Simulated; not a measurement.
## CaHCl: single-point calculation

- system: CaHCl (6 atoms in the cell)
- method: DFT PBE, scalar-relativistic, plane waves, PAW, no spin polarisation

The structure derives from an entry of the Crystallography Open Database. Figures and captions count atoms from 1; the log counts them from 0 in places.

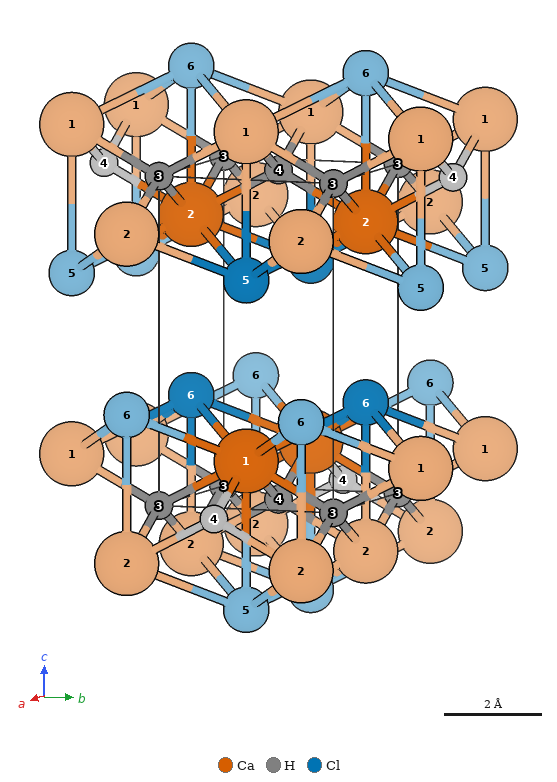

Figure 1. The structure as given in the input (ball-and-stick view of the cell of the calculation, seen slightly off an axis; neighbours outside the cell are drawn fainter; atoms are numbered from 1 in the order of the input).

## Input
```yaml
crystal:
  lattice:
    - [3.851, 0.0, 0.0]
    - [0.0, 3.851, 0.0]
    - [0.0, 0.0, 6.861]
  atoms:
    - { symbol: Ca, position: [0.0, 0.5, 0.146] }
    - { symbol: Ca, position: [0.5, 0.0, 0.854] }
    - { symbol: H, position: [0.0, 0.0, 0.0] }
    - { symbol: H, position: [0.5, 0.5, 0.0] }
    - { symbol: Cl, position: [0.0, 0.5, 0.695] }
    - { symbol: Cl, position: [0.5, 0.0, 0.305] }
basis:
  ecutwfc: 420
  fft_grid_basis: typed
kpoints:
  mp_grid: { grid: [8, 8, 4] }
hamiltonian:
  xc: pbe
  pseudopotentials: { kind: paw }
scf:
  occupations: { method: gaussian, width: 0.05 }
output:
  forces: true
  stress: true
  eigenvalues: true
  bader: true
  write_density: true
  volumetric_format: npy
  elf: true
```

Machine: 2 threads of Arm Neoverse V2, 112 GiB of memory available, shared host.

Run as:
```bash
dft run input.yaml --threads 2 --pin off --max-ram 4096MiB --backend cpu --events-out ev --progress --plain --runs-dir out
```

## Log
```
Engine: dft, aarch64-unknown-linux-gnu
Pseudopotentials: kind: paw
Pseudopotential: Ca, paw, valence charge 10, recommended cutoff 420 eV (normal), Ca.paw
Pseudopotential: H, paw, valence charge 1, recommended cutoff 420 eV (normal), H.paw
Pseudopotential: Cl, paw, valence charge 7, recommended cutoff 420 eV (normal), Cl.paw
Functional definition: PBE
  parameter kappa = 0.804
  parameter beta = 0.06672455060314922
  exchange = pbe_x(kappa = kappa, mu = beta*pi^2/3)
  correlation = pbe_c(beta = beta)
Crystal: 6 atoms, lattice volume = 101.750 Å³
Basis set: ecut = 420 eV, 1999 PW (Γ), exchange–correlation on 54×54×96 points (8 copies of the dense FFT grid, shifted against one another)
Bands: 24, of which v1, the nominal top of the filled ones, is band 18 counted from 1 (17 counted from 0)
Symmetry: 16 space group operations
Space group: P4/nmm (ITA 129), of the structure as read, at distance tolerance 4.7e-5 Å
k-points: 45 of 256
Non-local potential: Ca, projectors of the file, l = 0: 3, l = 1: 2, l = 2: 2
Non-local potential: H, projectors of the file, l = 0: 2, l = 1: 1
Non-local potential: Cl, projectors of the file, l = 0: 2, l = 1: 2, l = 2: 2
PAW form: soft (Blöchl's): semilocal exchange-correlation on the pseudo side does not see the compensation charge
PAW one-centre angular grid: Ca, 110 points (default); XC on 64 Gauss nodes
PAW one-centre angular grid: H, 110 points (default); XC on 64 Gauss nodes
PAW one-centre angular grid: Cl, 110 points (default); XC on 64 Gauss nodes
Initial density: superposition of atomic densities (neutral atoms: chi_scale 0, normalization atom), corrected by the library's trained network
Initial wavefunctions: pseudopotential atomic-orbital guess
Functional: x = pbe(κ = 0.804, μ = 0.2195149727645171), c = pbe(β = 0.06672455060314922)
SCF iter   1: F=—  HF=-5833.014980 eV  |F-HF|=—  |Δ(HF+E_count)|=         —  Δρ=1.26e-3  dr2=1.05e-3  ethr=1.77e-3  ⟨swp⟩=8.3  Hψ=6109  notcnv=0
preconditioner: auto → none  [insulator: Δε(μ)=4.338 eV  Ē_g=15.842 eV  σ=0.050 eV  W_gap=1.00  n_scr=16 (ndim 8)  ℏωp=20.8 eV  f_vac=0.012  D(μ)=0.00/eV (n_scr^D=0)  ε∞_Penn≈2.7]
SCF iter   2: F=—  HF=-5833.016177 eV  |F-HF|=—  |Δ(HF+E_count)|=   1.20e-3  Δρ=6.65e-4  dr2=5.89e-4  ethr=2.92e-6  ⟨swp⟩=2.2  Hψ=2250  notcnv=0  defer=2
SCF iter   3: F=—  HF=-5833.016291 eV  |F-HF|=—  |Δ(HF+E_count)|=   1.14e-4  Δρ=3.72e-4  dr2=1.28e-4  ethr=1.64e-6  ⟨swp⟩=2.3  Hψ=1553  notcnv=0  defer=2
SCF iter   4: F=—  HF=-5833.016341 eV  |F-HF|=—  |Δ(HF+E_count)|=   5.05e-5  Δρ=1.60e-4  dr2=1.09e-5  ethr=3.55e-7  ⟨swp⟩=2.1  Hψ=1393  notcnv=0  defer=2
SCF iter   5: F=—  HF=-5833.016395 eV  |F-HF|=—  |Δ(HF+E_count)|=   5.38e-5  Δρ=4.04e-5  dr2=3.12e-6  ethr=3.02e-8  ⟨swp⟩=2.0  Hψ=1729  notcnv=0  defer=2
SCF iter   6: F=-5833.016395 eV  HF=-5833.016395 eV  |F-HF|=3.85e-8  |Δ(HF+E_count)|=   4.63e-7  Δρ=9.81e-6  dr2=7.61e-8  ethr=2.78e-10  ⟨swp⟩=8.1  Hψ=5206  notcnv=0
SCF 1 converged in 6 iterations: F = -5833.016395 eV  dr2 = 7.61e-8
  greatest PAW one-centre occupation: 0.995 electrons in one spin orbital (limit 2), on the Ca atom at site 1 (counted from 0), in its partial waves of l = 0
```

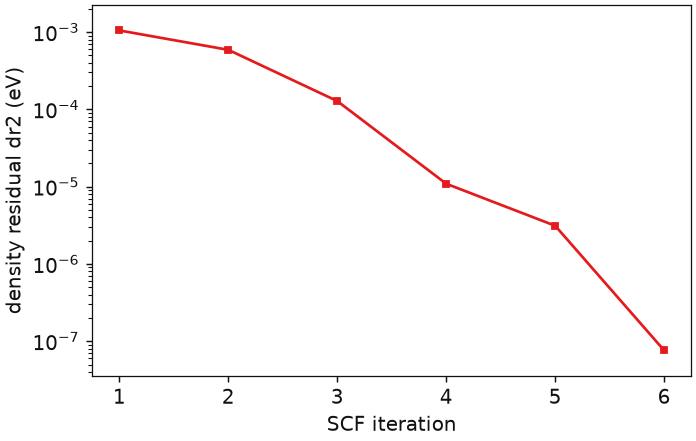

Figure 2. Convergence of the self-consistent field: density residual dr2 against the SCF iteration. The residual falls at every step.

```
SCF converged after 6 iterations
Free energy (F): -5833.016395 eV
Harris-Foulkes:  -5833.016395 eV  (|F-HF|=3.85e-8)
Internal energy: -5833.016395 eV  (E = F + TS)
E sigma→0 (E₀):  -5833.016395 eV
Fermi energy:    6.998101 eV
--- Per-component energies (eV) ---
  E_band       = -310.638149
  E_kinetic    = 912.779735
  E_local      = -2056.977004  (includes V_loc(G=0)·N_el)
  E_nonlocal   = 187.011364
  E_hartree    = 693.189603
  E_xc         = -511.168982
  E_vxc        = -615.608881  (∫ρ·V_xc dr)
  E_paw        = -3036.460699  (= ΣΔE_a)
  E_vpaw       = -124.225029  (= ΣTr[D̂ρ^β])
  E_aug_tail   = -0.002450  (compensation charges beyond the density's cutoff)
  E_ewald      = -2021.387961
  E_smearing   = -0.000000  (= −TS)
  E_closure    = 0.000000  (closes the sum)
  Σ components = -5833.016395   (vs F -5833.016395, Δ=0.00e0)
--- Forces (eV/Å), atoms counted from 1 ---
  atom   1  Ca     0.00000000     0.00000000     1.14492145
  atom   2  Ca    -0.00000000     0.00000000    -1.14492145
  atom   3  H     -0.00000000     0.00000000     0.00000000
  atom   4  H      0.00000000     0.00000000    -0.00000000
  atom   5  Cl     0.00000000     0.00000000    -0.42469861
  atom   6  Cl    -0.00000000     0.00000000     0.42469861
  max |Σ_I F_I| component: 0.00e0 eV/Å
--- Stress (GPa, compression-positive) ---
        3.113772       0.000000       0.000000
        0.000000       3.113772      -0.000000
        0.000000      -0.000000       5.820568
  P = ⅓ Tr σ = 4.0160 GPa (40.160 kbar)
--- Band table (eV; the first three rows and the last of 45) ---
  k-point 0: bands = ["-34.0221", "-33.9573", "-15.1977", "-15.0528", "-15.0528", "-15.0121", "-14.8935", "-14.8935", "-9.3738", "-9.0619", "0.5136", "2.7378", "2.8519", "2.8519", "3.1241", "3.1241", "3.4573", "3.9183", "9.3385", "9.7857", "9.7857", "9.9453", "10.5030", "10.6361"]
  k-point 1: bands = ["-34.0220", "-33.9573", "-15.1961", "-15.0527", "-15.0527", "-15.0151", "-14.8936", "-14.8936", "-9.3351", "-9.0964", "0.6161", "2.2039", "2.8258", "2.8258", "3.1502", "3.1502", "3.4608", "4.4472", "9.2495", "9.8133", "9.8133", "9.8983", "10.4694", "10.5133"]
  k-point 2: bands = ["-34.0220", "-33.9573", "-15.1944", "-15.0526", "-15.0526", "-15.0182", "-14.8938", "-14.8938", "-9.2778", "-9.1495", "0.7682", "1.7779", "2.8034", "2.8034", "3.1726", "3.1726", "3.4644", "4.8278", "9.1684", "9.6468", "9.8417", "9.8417", "10.5239", "10.9952"]
  k-point 44: bands = ["-33.9749", "-33.9749", "-15.2280", "-15.2280", "-15.0654", "-15.0654", "-14.9493", "-14.9493", "-8.9848", "-8.9848", "1.6867", "1.6867", "1.9608", "1.9608", "2.4437", "2.4437", "3.8127", "3.8127", "10.2528", "10.2528", "11.3570", "11.3570", "12.0371", "12.0371"]
--- Bader charges: 6 sites ---
  site symbol  charge [e]  shift [e]
     0     Ca      1.4742     0.0000
     1     Ca      1.4742     0.0000
     2      H     -0.6712     0.0000
     3      H     -0.6712     0.0000
     4     Cl     -0.8029     0.0000
     5     Cl     -0.8029     0.0000
  estimated error of the sums over rays = 2.2e-4 e
```

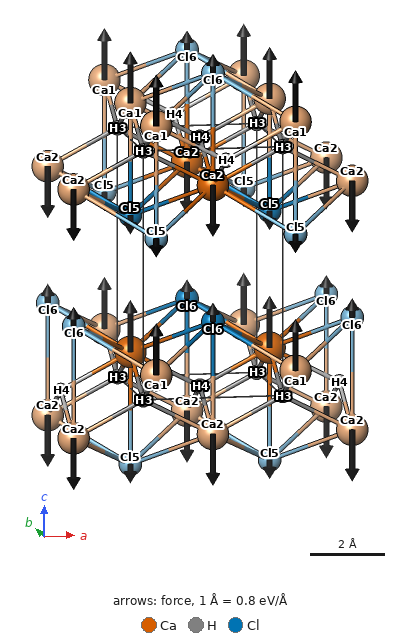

Figure 3. Forces on the atoms as black arrows (ball-and-stick view of the cell of the calculation, seen slightly off an axis; neighbours outside the cell are drawn fainter; atoms are numbered from 1 in the order of the input). The largest act on Ca1, Ca2 (1.14 eV/Å); Cl5, Cl6 (0.42 eV/Å). The geometry is not a stationary point of this energy.

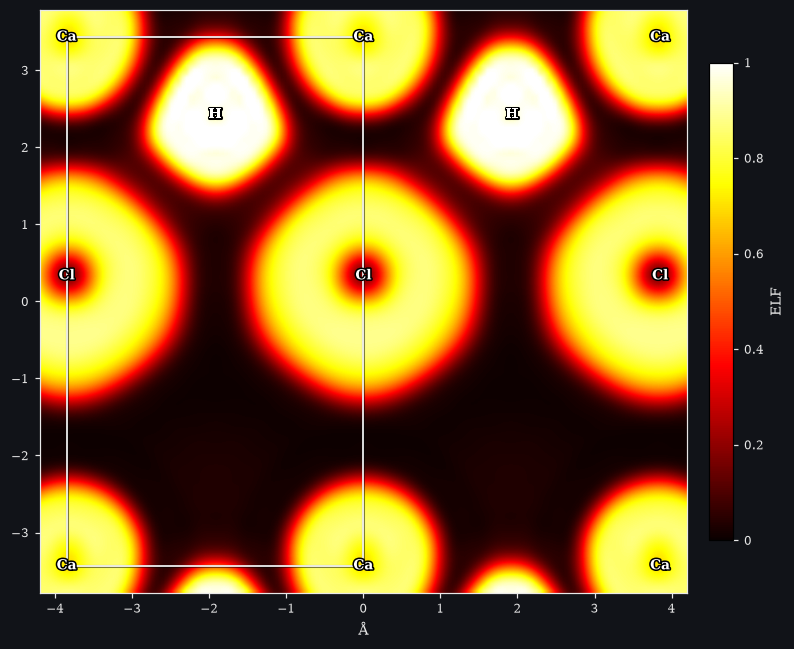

Figure 4. Electron localisation function on the (010) plane of the conventional cell. The section cuts through Ca, H and Cl sites. Ca–H (2.17 Å): the ELF climbs to about 1 towards the hydrogen, as it does in any bond to H. Ca–Cl (3.09 Å): the ELF is about 0.10 at the midpoint and 0 at its lowest between the atoms, which marks ionic bonding with no shared pair. The strong features right at Ca lie inside the PAW spheres (semicore, d or f shells) and say nothing about bonding. The fields are those of the smooth PAW valence density.

## Results in brief

```tsv
quantity	value
outcome	converged
space group (tolerance 0.01 Å)	P4/nmm (129)
electrons treated	36
free energy	−5833.0164 eV
Fermi energy	6.998 eV
gap on the k-point mesh	4.34 eV
pressure	4.02 GPa
largest force (length of the vector)	1.145 eV/Å
wall time	14 s (CPU time 27 s)
peak memory	0.39 GiB
```
